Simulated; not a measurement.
# TiOs: what changed settings do

The task: vary one input for TiOs at random, run each variation, and where one fails, undo its changes one group at a time.

Program: an electronic-structure code. Level of theory: DFT PBE, scalar-relativistic, plane waves, PAW for the reference; the trials change it, as their inputs show. These are calculated values, not measurements.

5 further runs of the same task are left out: 5 set aside as unsound or not needed.

### 1 Starting point

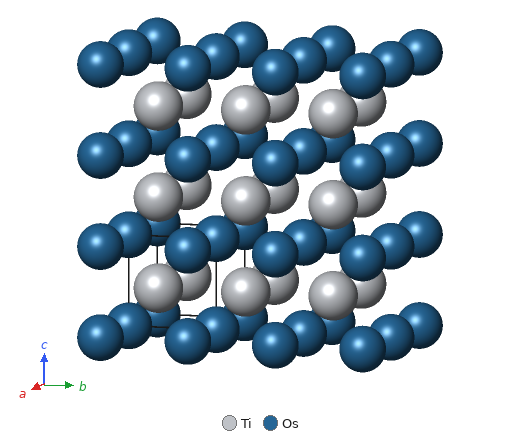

Start, viewed slightly off an axis; titanium light grey, osmium blue. 2×3×3 cells are drawn. Atoms on the faces are drawn again on the opposite ones.

Coordinates:

```cif
data_structure
_symmetry_space_group_name_H-M 'Pm-3m'
_symmetry_Int_Tables_number 221
_cell_length_a 3.0800
_cell_length_b 3.0800
_cell_length_c 3.0800
_cell_angle_alpha 90.000
_cell_angle_beta 90.000
_cell_angle_gamma 90.000
_cell_volume 29.22
loop_
_atom_site_label
_atom_site_type_symbol
_atom_site_symmetry_multiplicity
_atom_site_Wyckoff_symbol
_atom_site_fract_x
_atom_site_fract_y
_atom_site_fract_z
_atom_site_occupancy
Ti1 Ti 1 b 0.50000 0.50000 0.50000 1
Os1 Os 1 a 0.00000 0.00000 0.00000 1
```

Source of the structure: the Crystallography Open Database. It is taken as it stands there.

### 2 The reference input

Contents of input.yaml:

```yaml
crystal:
  lattice:
    - [3.08, 0.0, 0.0]
    - [0.0, 3.08, 0.0]
    - [0.0, 0.0, 3.08]
  atoms:
    - { symbol: Ti, position: [0.5, 0.5, 0.5] }
    - { symbol: Os, position: [0.0, 0.0, 0.0] }
basis:
  ecutwfc: 420
kpoints:
  mp_grid: { grid: [6, 6, 6] }
hamiltonian:
  xc: pbe
scf:
  occupations: { method: gaussian, width: 0.1 }
output:
  forces: true
  stress: true
  eigenvalues: true
```

Its results, from an earlier run: -6942.7993 eV/atom at zero smearing, pressure 3.58 GPa, largest force 0.000 eV/Å, no gap on the mesh, in 6 SCF cycles and 6 s.

These settings were drawn at random to show what each does; none of the numbers is a converged property of the crystal. Energies are extrapolated to zero smearing. Many trials also carry a cap on SCF cycles, which stays when other changes are undone.

### 3 Trial 1

Contents of input.yaml:

```yaml
crystal:
  lattice:
    - [2.9803009122, 0.0, 0.0]
    - [0.0, 2.9803009122, 0.0]
    - [0.0, 0.0, 2.9803009122]
  atoms:
    - { symbol: Ti, position: [0.5, 0.5, 0.5] }
    - { symbol: Os, position: [0.0, 0.0, 0.0] }
basis:
  ecutwfc: "17 Ha"
kpoints:
  mp_grid: { kspacing: 1.2 }
hamiltonian:
  xc: pbe
scf:
  occupations: { method: gaussian, width: 0.1 }
output:
  forces: true
  stress: true
  eigenvalues: true
```

Launch:

```bash
dft run input.yaml --threads 1 --pin off --max-ram 1331MiB --backend cpu --events-out ev --progress --plain --runs-dir out
```

The log of the run, shortened:

```text
Warning: RAYON_NUM_THREADS=1 ignored (pool sized by the plan → 1); use --threads N
[...]
Pseudopotentials: kind: paw
Pseudopotential: Ti, paw, valence charge 12, recommended cutoff 420 eV (normal), Ti.paw
Pseudopotential: Os, paw, valence charge 16, recommended cutoff 420 eV (normal), Os.paw
Functional definition: PBE
[...]
Crystal: 2 atoms, lattice volume = 26.472 Å³
Basis set: ecut = 462.593566181796 eV, 619 PW (Γ), exchange–correlation on 48×48×48 points (8 copies of the dense FFT grid, shifted against one another)
Bands: 18, of which v1, the nominal top of the filled ones, is band 14 counted from 1 (13 counted from 0)
Symmetry: 48 space group operations
Space group: Pm-3m (ITA 221), of the structure as read, at distance tolerance 3.0e-5 Å
k-points: 4 of 8
[...]
SCF iter   1: F=—  HF=-13882.499564 eV  |F-HF|=—  |Δ(HF+E_count)|=         —  Δρ=7.91e-2  dr2=2.00e0  ethr=1.77e-3  ⟨swp⟩=4.8  Hψ=273  notcnv=0
[...]
SCF iter  12: F=-13882.132931 eV  HF=-13882.132931 eV  |F-HF|=4.65e-8  |Δ(HF+E_count)|=   5.36e-7  Δρ=1.59e-5  dr2=6.68e-8  ethr=3.57e-10  ⟨swp⟩=4.2  Hψ=261  notcnv=0
[...]
SCF converged after 12 iterations
Free energy (F): -13882.132931 eV
[...]
E sigma→0 (E₀):  -13882.097874 eV
Entropy (-TS):   -0.070113 eV (-35.057 meV/atom)
Fermi energy:    23.972270 eV
[...]
--- Forces (eV/Å), atoms counted from 1 ---
  atom   1  Ti    -0.00000000    -0.00000000     0.00000000
  atom   2  Os    -0.00000000    -0.00000000     0.00000000
[...]
--- Stress (GPa, compression-positive) ---
       43.531817      -0.000000       0.000000
       -0.000000      43.531817       0.000000
       -0.000000       0.000000      43.531817
  P = ⅓ Tr σ = 43.5318 GPa (435.318 kbar)
--- Band table (eV) ---
  k-point 0: bands = ["-63.2238", "-33.0642", "-22.6647", "-22.6647", "-22.6647", "-9.2516", "-9.2516", "-9.2516", "13.7950", "16.6946", "16.6946", "21.3881", "21.3881", "21.3881", "25.2830", "25.2830", "27.5433", "27.5433"]
[...]
```

It took 3.1 s on 1 thread of an x86-64 CPU, shared host; peak memory 0.29 GiB.

The run converges in 12 SCF iterations on 4 irreducible k-points: energy 1.75 eV per atom above the reference, pressure 43.53 GPa, no gap on the mesh.

### 4 Trial 2

input.yaml: that of step 2 with these lines changed.

```diff
@@ -10,2 +10,3 @@
   ecutwfc: 420
+  ecutrho_ratio: 6
 kpoints:
@@ -16,2 +17,3 @@
   occupations: { method: gaussian, width: 0.1 }
+  max_iter: 2
 output:
```

Launch:

```bash
dft run input.yaml --threads 1 --pin off --max-ram 1331MiB --backend cpu --events-out ev --progress --plain --runs-dir out
```

The log of the run:

```text
Warning: RAYON_NUM_THREADS=1 ignored (pool sized by the plan → 1); use --threads N
Engine: dft, x86_64-unknown-linux-gnu
Pseudopotentials: kind: paw
Pseudopotential: Ti, paw, valence charge 12, recommended cutoff 420 eV (normal), Ti.paw
Pseudopotential: Os, paw, valence charge 16, recommended cutoff 420 eV (normal), Os.paw
Functional definition: PBE
  parameter kappa = 0.804
  parameter beta = 0.06672455060314922
  exchange = pbe_x(kappa = kappa, mu = beta*pi^2/3)
  correlation = pbe_c(beta = beta)
Crystal: 2 atoms, lattice volume = 29.218 Å³
Basis set: ecut = 420 eV, 587 PW (Γ), exchange–correlation on 54×54×54 points (8 copies of the dense FFT grid, shifted against one another)
Bands: 18, of which v1, the nominal top of the filled ones, is band 14 counted from 1 (13 counted from 0)
Symmetry: 48 space group operations
Space group: Pm-3m (ITA 221), of the structure as read, at distance tolerance 3.1e-5 Å
k-points: 20 of 216
Non-local potential: Ti, projectors of the file, l = 0: 3, l = 1: 2, l = 2: 3, l = 3: 1
Non-local potential: Os, projectors of the file, l = 0: 3, l = 1: 2, l = 2: 2, l = 3: 1
PAW form: soft (Blöchl's): semilocal exchange-correlation on the pseudo side does not see the compensation charge
PAW one-centre angular grid: Ti, 590 points (default); XC on 64 Gauss nodes
PAW one-centre angular grid: Os, 590 points (default); XC on 64 Gauss nodes
Initial density: superposition of atomic densities (neutral atoms: chi_scale 0, normalization atom), corrected by the library's trained network
Initial wavefunctions: pseudopotential atomic-orbital guess
Functional: x = pbe(κ = 0.804, μ = 0.2195149727645171), c = pbe(β = 0.06672455060314922)
SCF iter   1: F=—  HF=-13885.599973 eV  |F-HF|=—  |Δ(HF+E_count)|=         —  Δρ=3.23e-3  dr2=1.52e-3  ethr=1.77e-3  ⟨swp⟩=3.5  Hψ=3104  notcnv=0
preconditioner: auto → none  [insulator: Δε(μ)=0.342 eV  Ē_g=4.936 eV  σ=0.100 eV  W_gap=0.81  n_scr=6 (ndim 8)  ℏωp=23.8 eV  f_vac=0.000  D(μ)=0.59/eV (n_scr^D=0)  ε∞_Penn≈24.2]
SCF iter   2: F=—  HF=-13885.600054 eV  |F-HF|=—  |Δ(HF+E_count)|=   8.03e-5  Δρ=1.56e-3  dr2=2.88e-4  ethr=5.43e-6  ⟨swp⟩=2.0  Hψ=1711  notcnv=0
Error: did not converge after 2 iterations: dr2 = 2.88e-4 (threshold 1.00e-7), under the density mixer `msr1`, which `scf.mixing.algorithm: auto` chose by the deck's other keys (type `scf.mixing.algorithm: msr1` to keep it); raise `scf.max_iter`, which need not help a stalled SCF, or adjust the mixing (`scf.mixing`) or, under a smearing, its width (`scf.occupations.width`, in either direction: another width is another result); this SCF holds its density and magnetisation to the symmetry operations that it keeps, and cannot end on a state that breaks one of them: if the state sought breaks one, re-run with `crystal.symmetry.detect: false`, without `crystal.symmetry.time_reversal: true`, on a non-collinear deck whose state breaks time reversal, with `crystal.symmetry.time_reversal: false` beside it (there exact exchange or a DFT+U term alone can polarise the run; a magnetic state wants starting moments), where the deck allows it (that run may end on another state, and need not converge either); this run sums exchange and correlation on more points than the dense box has (`basis.xc_grid`), where a deck that converges on the dense box may not converge: try another level (where the key is left out runs that use forces, runs that use the stress, dielectric runs by a finite field, finite-displacement phonons, runs of phonons.displacement_patterns under a GGA or a meta-GGA, phonons by method: dfpt, dielectric runs by the response, runs on support functions, runs on PAW files under a meta-GGA or a hybrid on one, runs at kind: all_electron or under a hybrid on a GGA, runs under a text's formulas of a gradient, and runs on PAW files that evaluate rPW86 or Becke's exchange or LYP's correlation can take a finer level, which can go by the root key accuracy; a number is taken as typed), or, where it is served, `1`, the dense box, on which forces and the stress change with where the atoms sit on the grid; a lower level also moves a field's Born charges, by the response (dielectric, § Limitations, in the input reference) or by a finite field; under a meta-GGA, try another mixer (`scf.mixing.algorithm: anderson` or `broyden`); mind that the stability of the state on which such a run converges can go unchecked at the default of `scf.lower_state_search`; see `basis.xc_grid`, Limitations — the other mixer that `auto` picks from is left to try (`scf.mixing.algorithm: broyden`); it can need more iterations, either can converge an SCF that the other leaves open, and the two can end on different states; the input reference at `scf.mixing.algorithm` says more, and from which start to try it
```

Wall time 3.3 s (1 thread of an x86-64 CPU, shared host); peak memory 0.28 GiB.

The run stops unconverged after 2 SCF iterations.

### 5 Trial 2, with the SCF limits set back

input.yaml: that of step 4 with these lines changed.

```diff
@@ -17,3 +17,3 @@
   occupations: { method: gaussian, width: 0.1 }
-  max_iter: 2
+  max_iter: 77
 output:
```

Launch:

```bash
dft run input.yaml --threads 1 --pin off --max-ram 1331MiB --backend cpu --events-out ev --progress --plain --runs-dir out
```

The log of the run, shortened:

```text
Warning: RAYON_NUM_THREADS=1 ignored (pool sized by the plan → 1); use --threads N
[...]
Pseudopotentials: kind: paw
Pseudopotential: Ti, paw, valence charge 12, recommended cutoff 420 eV (normal), Ti.paw
Pseudopotential: Os, paw, valence charge 16, recommended cutoff 420 eV (normal), Os.paw
Functional definition: PBE
[...]
Crystal: 2 atoms, lattice volume = 29.218 Å³
Basis set: ecut = 420 eV, 587 PW (Γ), exchange–correlation on 54×54×54 points (8 copies of the dense FFT grid, shifted against one another)
Bands: 18, of which v1, the nominal top of the filled ones, is band 14 counted from 1 (13 counted from 0)
Symmetry: 48 space group operations
Space group: Pm-3m (ITA 221), of the structure as read, at distance tolerance 3.1e-5 Å
k-points: 20 of 216
[...]
SCF iter   1: F=—  HF=-13885.599661 eV  |F-HF|=—  |Δ(HF+E_count)|=         —  Δρ=3.21e-3  dr2=1.52e-3  ethr=1.77e-3  ⟨swp⟩=4.3  Hψ=1394  notcnv=0
[...]
SCF iter   6: F=-13885.600111 eV  HF=-13885.600111 eV  |F-HF|=1.82e-11  |Δ(HF+E_count)|=  7.71e-10  Δρ=4.78e-7  dr2=3.42e-11  ethr=6.15e-12  ⟨swp⟩=1.4  Hψ=1071  notcnv=0
[...]
SCF converged after 6 iterations
Free energy (F): -13885.600111 eV
[...]
E sigma→0 (E₀):  -13885.598643 eV
Entropy (-TS):   -0.002936 eV (-1.468 meV/atom)
Fermi energy:    20.407075 eV
[...]
--- Forces (eV/Å), atoms counted from 1 ---
  atom   1  Ti     0.00000000    -0.00000000     0.00000000
  atom   2  Os    -0.00000000     0.00000000     0.00000000
[...]
--- Stress (GPa, compression-positive) ---
        3.582797       0.000000       0.000000
       -0.000000       3.582797       0.000000
        0.000000       0.000000       3.582797
  P = ⅓ Tr σ = 3.5828 GPa (35.828 kbar)
--- Band table (eV; the first three rows and the last of 20) ---
  k-point 0: bands = ["-65.5993", "-36.5927", "-24.9841", "-24.9841", "-24.9841", "-12.7425", "-12.7425", "-12.7425", "11.8266", "15.0660", "15.0660", "19.0049", "19.0049", "19.0049", "22.2171", "22.2171", "24.0240", "24.0240"]
[...]
```

Run time: 3 s. Hardware: 1 thread of an x86-64 CPU, shared host; peak memory 0.31 GiB.

The run converges in 6 SCF iterations on 20 irreducible k-points: the reference's energy to 0.01 meV per atom, pressure 3.58 GPa, no gap on the mesh.

(Part 1 of 2 ends here.)
